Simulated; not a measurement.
**Charge state 0 of Ag_Al in AlN (P6_3mc)**

Aim: the structure, spin and electronic states of Ag_Al in AlN (P6_3mc) with charge 0. The model is a cell of 72 host atoms with 1 Al taken out and 1 Ag put in.

Main program and level: unnamed code; plane-wave PAW DFT, r2SCAN; relaxation and single points of a defect supercell.

## Step 1: Set-up

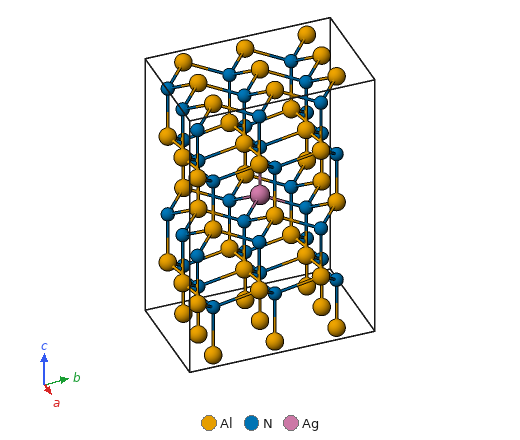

Start, viewed slightly off an axis; aluminium orange, nitrogen blue, silver pink. Some periodic images of atoms are drawn too.

The cell holds 72 atoms: 35 Al, 36 N and 1 Ag. Cell: a = 9.320 Å, b = 9.320 Å, c = 9.956 Å, α = 90.0°, β = 90.0°, γ = 120.0°. It derives from AlN (space group P6_3mc). Nearest the centre at fractional (0.444, 0.556, 0.500): Ag34 at 0.00 Å, N11 at 1.89 Å, N43 at 1.89 Å, N35 at 1.89 Å, N40 at 1.90 Å, Al9 at 3.07 Å, Al13 at 3.07 Å, Al41 at 3.07 Å.

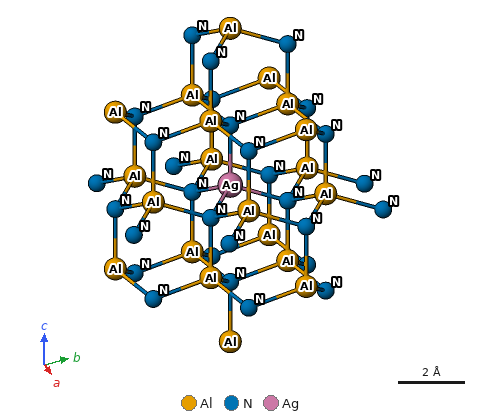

The atoms within 5 Å of the centre.

Structure file:

```xyz
72
Lattice="9.3196 0.0000 0.0000 -4.6598 8.0710 0.0000 0.0000 0.0000 9.9565" Properties=species:S:1:pos:R:3 pbc="T T T"
Al    1.5533    0.8968    2.4852
Al    0.0000    1.7936    4.9743
N     1.5533    0.8968    4.3848
N     0.0000    1.7936    1.8957
Al    1.5533    0.8968    7.4634
Al    0.0000    1.7936    9.9525
N     1.5533    0.8968    9.3631
N     0.0000    1.7936    6.8739
Al    0.0000    3.5871    2.4852
Al   -1.5533    4.4839    4.9743
N     0.0000    3.5871    4.3848
N    -1.5533    4.4839    1.8957
Al    0.0000    3.5871    7.4634
Al   -1.5533    4.4839    9.9525
N     0.0000    3.5871    9.3631
N    -1.5533    4.4839    6.8739
Al   -1.5533    6.2774    2.4852
Al   -3.1065    7.1742    4.9743
N    -1.5533    6.2774    4.3848
N    -3.1065    7.1742    1.8957
Al   -1.5533    6.2774    7.4634
Al   -3.1065    7.1742    9.9525
N    -1.5533    6.2774    9.3631
N    -3.1065    7.1742    6.8739
Al    4.6598    0.8968    2.4852
Al    3.1065    1.7936    4.9743
N     4.6598    0.8968    4.3848
N     3.1065    1.7936    1.8957
Al    4.6598    0.8968    7.4634
Al    3.1065    1.7936    9.9525
N     4.6598    0.8968    9.3631
N     3.1065    1.7936    6.8739
Al    3.1065    3.5871    2.4852
Ag    1.5533    4.4839    4.9743
N     3.1065    3.5871    4.3848
N     1.5533    4.4839    1.8957
Al    3.1065    3.5871    7.4634
Al    1.5533    4.4839    9.9525
N     3.1065    3.5871    9.3631
N     1.5533    4.4839    6.8739
Al    1.5533    6.2774    2.4852
Al    0.0000    7.1742    4.9743
N     1.5533    6.2774    4.3848
N     0.0000    7.1742    1.8957
Al    1.5533    6.2774    7.4634
Al    0.0000    7.1742    9.9525
N     1.5533    6.2774    9.3631
N     0.0000    7.1742    6.8739
Al    7.7663    0.8968    2.4852
Al    6.2130    1.7936    4.9743
N     7.7663    0.8968    4.3848
N     6.2130    1.7936    1.8957
Al    7.7663    0.8968    7.4634
Al    6.2130    1.7936    9.9525
N     7.7663    0.8968    9.3631
N     6.2130    1.7936    6.8739
Al    6.2130    3.5871    2.4852
Al    4.6598    4.4839    4.9743
N     6.2130    3.5871    4.3848
N     4.6598    4.4839    1.8957
Al    6.2130    3.5871    7.4634
Al    4.6598    4.4839    9.9525
N     6.2130    3.5871    9.3631
N     4.6598    4.4839    6.8739
Al    4.6598    6.2774    2.4852
Al    3.1065    7.1742    4.9743
N     4.6598    6.2774    4.3848
N     3.1065    7.1742    1.8957
Al    4.6598    6.2774    7.4634
Al    3.1065    7.1742    9.9525
N     4.6598    6.2774    9.3631
N     3.1065    7.1742    6.8739
```

Known beforehand: the electronic dielectric constant, (4.49, 4.49, 4.72), and the static one, (8.15, 8.15, 9.65), computed on the host (DFPT, PBEsol, on the r2SCAN cell), and a cell off the functional's own equilibrium shifts the ionic part.

The cell's shortest repeat is 9.3 Å.

## Step 2: Geometry, r2SCAN

Random displacements of about 0.05 Å break the site symmetry at the start, so that the relaxation can reach a distorted minimum if there is one. Forces are taken at one point at (¼, ¼, ¼).

Contents of q0.relax/input.yaml:

```yaml
crystal:
  lattice:
    - [9.31956554, 9.0e-08, 0.0]
    - [-4.65978284, 8.07098046, 0.0]
    - [0.0, 0.0, 9.95647772]
  atoms:
    - { symbol: Al, position: [0.22222222, 0.11111111, 0.24960167] }
    - { symbol: Al, position: [0.11111111, 0.22222222, 0.49960167] }
    - { symbol: "N", position: [0.22222222, 0.11111111, 0.44039833] }
    - { symbol: "N", position: [0.11111111, 0.22222222, 0.19039833] }
    - { symbol: Al, position: [0.22222222, 0.11111111, 0.74960167] }
    - { symbol: Al, position: [0.11111111, 0.22222222, 0.99960167] }
    - { symbol: "N", position: [0.22222222, 0.11111111, 0.94039833] }
    - { symbol: "N", position: [0.11111111, 0.22222222, 0.69039833] }
    - { symbol: Al, position: [0.22222222, 0.44444444, 0.24960167] }
    - { symbol: Al, position: [0.11111111, 0.55555556, 0.49960167] }
    - { symbol: "N", position: [0.22222222, 0.44444444, 0.44039833] }
    - { symbol: "N", position: [0.11111111, 0.55555556, 0.19039833] }
    - { symbol: Al, position: [0.22222222, 0.44444444, 0.74960167] }
    - { symbol: Al, position: [0.11111111, 0.55555556, 0.99960167] }
    - { symbol: "N", position: [0.22222222, 0.44444444, 0.94039833] }
    - { symbol: "N", position: [0.11111111, 0.55555556, 0.69039833] }
    - { symbol: Al, position: [0.22222222, 0.77777778, 0.24960167] }
    - { symbol: Al, position: [0.11111111, 0.88888889, 0.49960167] }
    - { symbol: "N", position: [0.22222222, 0.77777778, 0.44039833] }
    - { symbol: "N", position: [0.11111111, 0.88888889, 0.19039833] }
    - { symbol: Al, position: [0.22222222, 0.77777778, 0.74960167] }
    - { symbol: Al, position: [0.11111111, 0.88888889, 0.99960167] }
    - { symbol: "N", position: [0.22222222, 0.77777778, 0.94039833] }
    - { symbol: "N", position: [0.11111111, 0.88888889, 0.69039833] }
    - { symbol: Al, position: [0.55555556, 0.11111111, 0.24960167] }
    - { symbol: Al, position: [0.44444444, 0.22222222, 0.49960167] }
    - { symbol: "N", position: [0.55555556, 0.11111111, 0.44039833] }
    - { symbol: "N", position: [0.44444444, 0.22222222, 0.19039833] }
    - { symbol: Al, position: [0.55555556, 0.11111111, 0.74960167] }
    - { symbol: Al, position: [0.44444444, 0.22222222, 0.99960167] }
    - { symbol: "N", position: [0.55555556, 0.11111111, 0.94039833] }
    - { symbol: "N", position: [0.44444444, 0.22222222, 0.69039833] }
    - { symbol: Al, position: [0.55555556, 0.44444444, 0.24960167] }
    - { symbol: Ag, position: [0.44444444, 0.55555556, 0.49960167] }
    - { symbol: "N", position: [0.55555556, 0.44444444, 0.44039833] }
    - { symbol: "N", position: [0.44444444, 0.55555556, 0.19039833] }
    - { symbol: Al, position: [0.55555556, 0.44444444, 0.74960167] }
    - { symbol: Al, position: [0.44444444, 0.55555556, 0.99960167] }
    - { symbol: "N", position: [0.55555556, 0.44444444, 0.94039833] }
    - { symbol: "N", position: [0.44444444, 0.55555556, 0.69039833] }
    - { symbol: Al, position: [0.55555556, 0.77777778, 0.24960167] }
    - { symbol: Al, position: [0.44444444, 0.88888889, 0.49960167] }
    - { symbol: "N", position: [0.55555556, 0.77777778, 0.44039833] }
    - { symbol: "N", position: [0.44444444, 0.88888889, 0.19039833] }
    - { symbol: Al, position: [0.55555556, 0.77777778, 0.74960167] }
    - { symbol: Al, position: [0.44444444, 0.88888889, 0.99960167] }
    - { symbol: "N", position: [0.55555556, 0.77777778, 0.94039833] }
    - { symbol: "N", position: [0.44444444, 0.88888889, 0.69039833] }
    - { symbol: Al, position: [0.88888889, 0.11111111, 0.24960167] }
    - { symbol: Al, position: [0.77777778, 0.22222222, 0.49960167] }
    - { symbol: "N", position: [0.88888889, 0.11111111, 0.44039833] }
    - { symbol: "N", position: [0.77777778, 0.22222222, 0.19039833] }
    - { symbol: Al, position: [0.88888889, 0.11111111, 0.74960167] }
    - { symbol: Al, position: [0.77777778, 0.22222222, 0.99960167] }
    - { symbol: "N", position: [0.88888889, 0.11111111, 0.94039833] }
    - { symbol: "N", position: [0.77777778, 0.22222222, 0.69039833] }
    - { symbol: Al, position: [0.88888889, 0.44444444, 0.24960167] }
    - { symbol: Al, position: [0.77777778, 0.55555556, 0.49960167] }
    - { symbol: "N", position: [0.88888889, 0.44444444, 0.44039833] }
    - { symbol: "N", position: [0.77777778, 0.55555556, 0.19039833] }
    - { symbol: Al, position: [0.88888889, 0.44444444, 0.74960167] }
    - { symbol: Al, position: [0.77777778, 0.55555556, 0.99960167] }
    - { symbol: "N", position: [0.88888889, 0.44444444, 0.94039833] }
    - { symbol: "N", position: [0.77777778, 0.55555556, 0.69039833] }
    - { symbol: Al, position: [0.88888889, 0.77777778, 0.24960167] }
    - { symbol: Al, position: [0.77777778, 0.88888889, 0.49960167] }
    - { symbol: "N", position: [0.88888889, 0.77777778, 0.44039833] }
    - { symbol: "N", position: [0.77777778, 0.88888889, 0.19039833] }
    - { symbol: Al, position: [0.88888889, 0.77777778, 0.74960167] }
    - { symbol: Al, position: [0.77777778, 0.88888889, 0.99960167] }
    - { symbol: "N", position: [0.88888889, 0.77777778, 0.94039833] }
    - { symbol: "N", position: [0.77777778, 0.88888889, 0.69039833] }
  host:
    repeats: [3, 3, 2]
    atoms:
      - { symbol: Al, position: [0.66666667, 0.33333333, 0.49920333] }
      - { symbol: Al, position: [0.33333333, 0.66666667, 0.99920333] }
      - { symbol: "N", position: [0.66666667, 0.33333333, 0.88079667] }
      - { symbol: "N", position: [0.33333333, 0.66666667, 0.38079667] }
basis:
  ecutwfc: 500
  xc_grid: 2
hamiltonian:
  xc: r2scan
  pseudopotentials: { kind: paw, paw: { folder: soft_1 } }
kpoints:
  mp_grid: { grid: [1, 1, 1], shift: [0.25, 0.25, 0.25] }
scf:
  occupations: { method: fixed }
  max_iter: 60
output:
  forces: true
  charged_corrections:
    epsilon: [4.49, 4.49, 4.72]
    static_epsilon: [8.15, 8.15, 9.65]
    defect_position: [0.444444, 0.555556, 0.499602]
relax:
  f_tol: 0.02
  max_steps: 80
  random_displacement: { amplitude: 0.05, seed: 8276 }
checkpoint:
  write: "../q0.relax.run"
  compress: false
  write_wavefunctions: true
  write_every: 100000
```

On the command line:

```
> dft run input.yaml --threads 4 --pin off --max-ram 15073MiB --backend cpu --events-out ev --progress --plain --runs-dir out
```

Numbers of over 12 decimals in the logs are rounded to 6 here.

The program printed:

```text
[... repeated set-up lines and file paths are left out, and long positions are rounded to six places ...]
Engine: dft, aarch64-unknown-linux-gnu
Pseudopotentials: kind: paw
Pseudopotential: Al, paw, valence charge 3, recommended cutoff 500 eV (meta_gga), soft_1/Al.paw
Pseudopotential: N, paw, valence charge 5, recommended cutoff 500 eV (meta_gga), soft_1/N.paw
Pseudopotential: Ag, paw, valence charge 19, recommended cutoff 500 eV (meta_gga), soft_1/Ag.paw
Functional definition: r2SCAN
  parameter k0 = 0.174
  parameter k1 = 0.065
  parameter a1 = 4.9479
  exchange = r2scan_x(k0 = k0, k1 = k1, a1 = a1)
  correlation = r2scan_c
Crystal: 72 atoms, lattice volume = 748.907 Å³
Basis set: ecut = 500 eV, 18913 PW (Γ), exchange–correlation on 144×144×150 points (8 copies of the dense FFT grid, shifted against one another)
Bands: 224, of which v1, the nominal top of the filled ones, is band 152 counted from 1 (151 counted from 0)
Symmetry: 1 space group operations
k-points: 1
Non-local potential: Al, projectors of the file, l = 0: 2, l = 1: 2, l = 2: 1
Non-local potential: N, projectors of the file, l = 0: 2, l = 1: 2, l = 2: 1
Non-local potential: Ag, projectors of the file, l = 0: 3, l = 1: 2, l = 2: 2, l = 3: 1
PAW form: soft (Blöchl's): semilocal exchange-correlation on the pseudo side does not see the compensation charge
PAW frozen core: Al, regenerated for the run's functional (the file was generated under x = pbe(κ = 0.804, μ = 0.219515), c = pbe(β = 0.066725))
PAW frozen core: N, regenerated for the run's functional (the file was generated under x = pbe(κ = 0.804, μ = 0.219515), c = pbe(β = 0.066725))
PAW frozen core: Ag, regenerated for the run's functional (the file was generated under x = pbe(κ = 0.804, μ = 0.219515), c = pbe(β = 0.066725))
PAW one-centre angular grid: Al, 302 points (default); XC on 160 Gauss nodes
PAW one-centre angular grid: N, 302 points (default); XC on 160 Gauss nodes
PAW one-centre angular grid: Ag, 590 points (default); XC on 160 Gauss nodes
Initial density: superposition of atomic densities (chi_scale 0.1, normalization cell, long waves kept (reshape's long-wave potential 0.24 eV rms))
Initial wavefunctions: pseudopotential atomic-orbital guess
Functional: x = r2scan, c = r2scan; τ floored in thin density (d = 2e-4 eV/Å³)
SCF iter   1: F=—  HF=-40512.447850 eV  |F-HF|=—  |Δ(HF+E_count)|=         —  Δρ=1.34e-1  dr2=1.64e2  dr2_τ=1.92e1  ethr=3.10e-3  ⟨swp⟩=5.0  Hψ=693  notcnv=0  defer=70
preconditioner: auto → Resta (q_TF=auto, 2.348 Å⁻¹)  ε∞=3.4  [insulator: Δε(μ)=0.230 eV  Ē_g=15.133 eV  n_scr=162 (ndim 8)  ℏωp=23.3 eV  f_vac=0.000  ε∞_Penn≈3.4]
SCF iter   2: F=—  HF=-40473.011891 eV  |F-HF|=—  |Δ(HF+E_count)|=    3.94e1  Δρ=5.07e-2  dr2=1.43e1  dr2_τ=3.91e0  ethr=3.10e-3  ⟨swp⟩=4.0  Hψ=546  notcnv=0  defer=65
SCF iter   3: F=—  HF=-40477.331750 eV  |F-HF|=—  |Δ(HF+E_count)|=    4.32e0  Δρ=3.36e-2  dr2=7.73e0  dr2_τ=7.49e-1  ethr=3.10e-3  ⟨swp⟩=3.0  Hψ=280  notcnv=0  defer=70
SCF iter   4: F=—  HF=-40476.891093 eV  |F-HF|=—  |Δ(HF+E_count)|=   4.41e-1  Δρ=2.17e-2  dr2=3.51e0  dr2_τ=3.82e-1  ethr=2.54e-3  ⟨swp⟩=3.0  Hψ=350  notcnv=0  defer=67
SCF iter   5: F=—  HF=-40476.710788 eV  |F-HF|=—  |Δ(HF+E_count)|=   1.80e-1  Δρ=1.06e-2  dr2=5.47e-1  dr2_τ=6.83e-2  ethr=1.16e-3  ⟨swp⟩=2.0  Hψ=163  notcnv=0  defer=70
SCF iter   6: F=—  HF=-40476.696857 eV  |F-HF|=—  |Δ(HF+E_count)|=   1.39e-2  Δρ=6.67e-3  dr2=2.78e-1  dr2_τ=7.41e-3  ethr=1.80e-4  ⟨swp⟩=2.0  Hψ=161  notcnv=0  defer=70
SCF iter   7: F=—  HF=-40476.764226 eV  |F-HF|=—  |Δ(HF+E_count)|=   6.74e-2  Δρ=1.57e-2  dr2=1.58e0  dr2_τ=9.27e-2  ethr=9.15e-5  ⟨swp⟩=3.0  Hψ=274  notcnv=0  defer=70  recentre
SCF iter   8: F=—  HF=-40476.694324 eV  |F-HF|=—  |Δ(HF+E_count)|=   6.99e-2  Δρ=6.74e-3  dr2=2.75e-1  dr2_τ=2.15e-2  ethr=9.15e-5  ⟨swp⟩=2.0  Hψ=234  notcnv=0  defer=65
[...]
relax step   2: F+E_penalty+E_count = -40480.16799086 eV  Δ(F+E_penalty+E_count) = -3.480e0 eV  max|allowed force component| = 2.490e0 eV/Å  Δτ_max = 0.1653 Å  (11 SCF iters, dr2 threshold 1.00e-4 eV, accepted)
relax step   4: F+E_penalty+E_count = -40481.17754978 eV  Δ(F+E_penalty+E_count) = -1.334e-1 eV  max|allowed force component| = 7.137e-1 eV/Å  Δτ_max = 0.1935 Å  (13 SCF iters, dr2 threshold 8.12e-5 eV, accepted)
relax step   6: F+E_penalty+E_count = -40481.24228830 eV  Δ(F+E_penalty+E_count) = -1.202e-2 eV  max|allowed force component| = 1.966e-1 eV/Å  Δτ_max = 0.0473 Å  (10 SCF iters, dr2 threshold 1.39e-5 eV, accepted)
relax step   8: F+E_penalty+E_count = -40481.25134187 eV  Δ(F+E_penalty+E_count) = -4.717e-4 eV  max|allowed force component| = 2.625e-2 eV/Å  Δτ_max = 0.0044 Å  (10 SCF iters, accepted)
relax step   9: F+E_penalty+E_count = -40481.25186714 eV  Δ(F+E_penalty+E_count) = -5.253e-4 eV  max|allowed force component| = 1.980e-2 eV/Å  Δτ_max = 0.0117 Å  (12 SCF iters, accepted)
NSCF: frozen V_eff on 1 k-points
[...]
SCF 10 converged in 2 iterations: F = -40481.251867 eV  dr2 = 7.75e-8
NSCF: frozen V_eff on 1 k-points
[...]
SCF converged after 2 iterations
Free energy (F): -40481.251867 eV
Harris-Foulkes:  -40481.251867 eV  (|F-HF|=6.73e-8)
Internal energy: -40481.251867 eV  (E = F + TS)
E sigma→0 (E₀):  -40481.251867 eV
Fermi energy:    7.918248 eV
--- Per-component energies (eV) ---
  E_band       = 43.486451
  E_kinetic    = 6125.781313
  E_local      = -11695.863372  (includes V_loc(G=0)·N_el)
  E_nonlocal   = 1597.924785
  E_hartree    = 4804.483675
  E_xc         = -3582.746582
  E_vxc        = -4435.080325  (∫ρ·V_xc dr)
  E_paw        = -25280.464502  (= ΣΔE_a)
  E_vpaw       = -1399.536813  (= ΣTr[D̂ρ^β])
  E_aug_tail   = 0.000486  (compensation charges beyond the density's cutoff)
  E_vtau       = 241.293473  (kinetic-family band-sum trace: ∫τ·v_τ [+ j·A + Jᵃ·Aᵃ] dr)
  E_ewald      = -12446.690249
  E_core_change = -3.677422  (= ΣΔE_core)
  E_smearing   = -0.000000  (= −TS)
  E_closure    = -0.000000  (closes the sum)
  Σ components = -40481.251867   (vs F -40481.251867, Δ=0.00e0)
--- Forces (eV/Å), atoms counted from 1 ---
  atom   1  Al     0.00023328    -0.00008190     0.00081195
  atom   2  Al     0.00544725    -0.00480731     0.00097863
  [... 6 atoms left out ...]
  atom   9  Al     0.00307329    -0.00037341    -0.00548422
  [... 1 atom left out ...]
  atom  11  N      0.00165987    -0.01017601     0.00833388
  [... 1 atom left out ...]
  atom  13  Al     0.00017646    -0.00080162    -0.00033331
  [... 20 atoms left out ...]
  atom  34  Ag    -0.01979791     0.01061871    -0.00078309
  atom  35  N      0.01487293    -0.00445357    -0.00873729
  [... 1 atom left out ...]
  atom  37  Al     0.00037956     0.00049695    -0.00034505
  [... 2 atoms left out ...]
  atom  40  N     -0.00751007    -0.00233170    -0.00430505
  atom  41  Al     0.00154139    -0.00099197    -0.00331750
  [... 1 atom left out ...]
  atom  43  N      0.01296188    -0.00164562     0.00340040
  [... 1 atom left out ...]
  atom  45  Al     0.00170568     0.00303162     0.00419393
  [... 27 atoms left out ...]
  max |Σ_I F_I| component: 3.23e-2 eV/Å
--- Band table (eV) ---
  k-point 0: bands = ["-86.1498", "-48.9693", "-48.7468", "-48.5103", [... 216 left out ...] "18.0653", "18.0857", "18.1857", "18.2976"]
--- Relaxed structure (9 steps of the walk, 9 accepted, 0 SCFs on fresh bases) ---
  F+E_penalty+E_count = -40481.25186714 eV   max|allowed force component| = 1.980e-2 eV/Å
  atoms:
    - { symbol: Al, position: [0.221844, 0.111479, 0.249859] }
    - { symbol: Al, position: [0.108627, 0.221537, 0.499885] }
    [... 6 atoms left out ...]
    - { symbol: Al, position: [0.217089, 0.443009, 0.248552] }
    [... 1 atom left out ...]
    - { symbol: N, position: [0.190734, 0.431545, 0.433103] }
    [... 1 atom left out ...]
    - { symbol: Al, position: [0.219715, 0.442590, 0.750270] }
    [... 20 atoms left out ...]
    - { symbol: Ag, position: [0.447853, 0.553974, 0.493458] }
    - { symbol: N, position: [0.572153, 0.426802, 0.437440] }
    [... 1 atom left out ...]
    - { symbol: Al, position: [0.559186, 0.441050, 0.752627] }
    [... 2 atoms left out ...]
    - { symbol: N, position: [0.447858, 0.553705, 0.706207] }
    - { symbol: Al, position: [0.556456, 0.782482, 0.248570] }
    [... 1 atom left out ...]
    - { symbol: N, position: [0.568206, 0.809692, 0.433657] }
    [... 1 atom left out ...]
    - { symbol: Al, position: [0.557951, 0.781057, 0.750594] }
    [... 27 atoms left out ...]
```

Wall time 3 min (4 threads of Arm Neoverse V1, shared host); peak memory 1.7 GiB.

The steps of the relaxation:

```csv
step,energy less that of the first step (eV),largest force component (eV/Å)
1,0.0000,6.7629
2,-3.4797,2.4901
3,-4.3559,0.8423
4,-4.4893,0.7137
5,-4.5420,0.2903
6,-4.5540,0.1966
7,-4.5626,0.0371
8,-4.5631,0.0263
9,-4.5636,0.0198
```

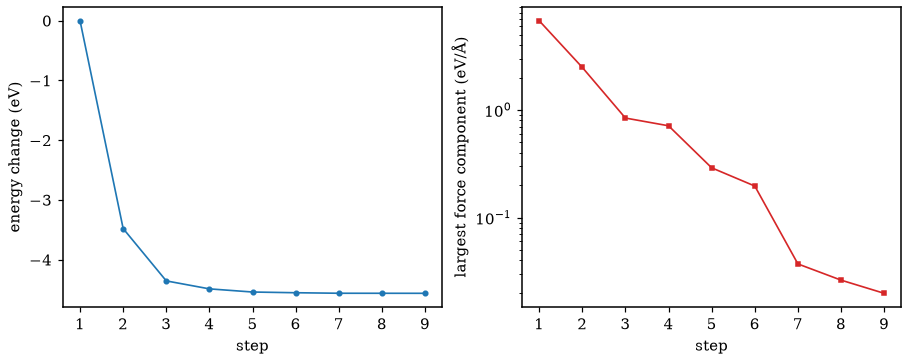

Energy and largest force along the relaxation.

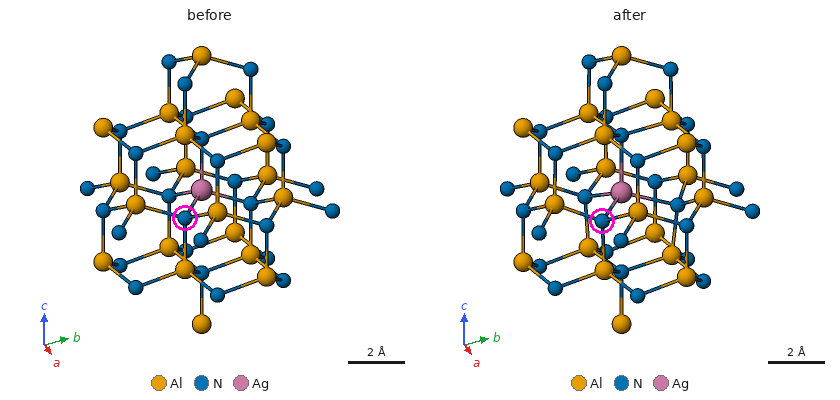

Before and after: the atoms that start within 5 Å of the centre. N35, which moves most, is ringed if it is among them.

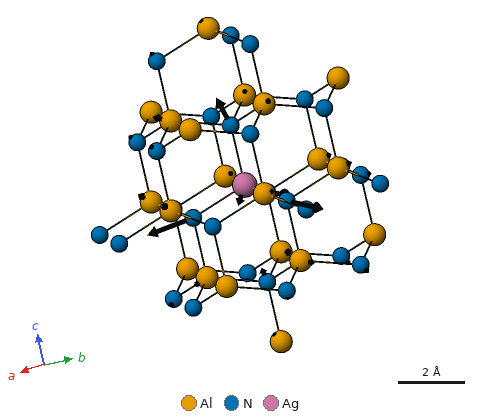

Displacements in the relaxation from the typed sites near the centre, exaggerated, the mean shift taken out; the longest in the cell stands for 0.28 Å.

The atoms that moved most (Å, from the sites as typed, ahead of the random displacement, the mean shift of all atoms taken out):

```csv
atom,dx,dy,dz,length
N35,0.237,-0.142,-0.032,0.278
N43,-0.031,0.258,-0.069,0.269
N11,-0.233,-0.104,-0.075,0.266
N40,0.040,-0.015,0.155,0.161
Ag34,0.039,-0.013,-0.063,0.075
Al37,0.050,-0.027,0.028,0.063
Al26,0.006,-0.045,0.028,0.054
N36,0.006,-0.005,0.052,0.053
```

The largest force component ends at 0.0198 eV/Å, within the tolerance of 0.02 eV/Å. The energy fell by 4.56 eV, counted from the randomly displaced start.

Neighbours of Ag34 at the end:

```csv
atom,distance (Å)
N35,2.105
N40,2.118
N43,2.149
N11,2.161
N36,2.964
Al33,3.029
Al41,3.058
Al9,3.069
Al58,3.107
Al66,3.117
Al26,3.120
```

[end of part 1 of 2]

[Logs are printed without paths, hosts, clocks, repeated set-up lines and the standing remarks that a program may print on its own settings, such as how far it seeks lower states.]

[Hosts, paths, dates, database ids (printed as entryN), source tags and the programs' standing remarks are cut or masked in the printed files.]

[A defect's name tells the site on which it was built; relaxed atoms can leave that site.]

[For some hosts the program warned that the k-mesh of the response run may be too coarse for force constants and the static dielectric constant; such warnings are not shown here.]
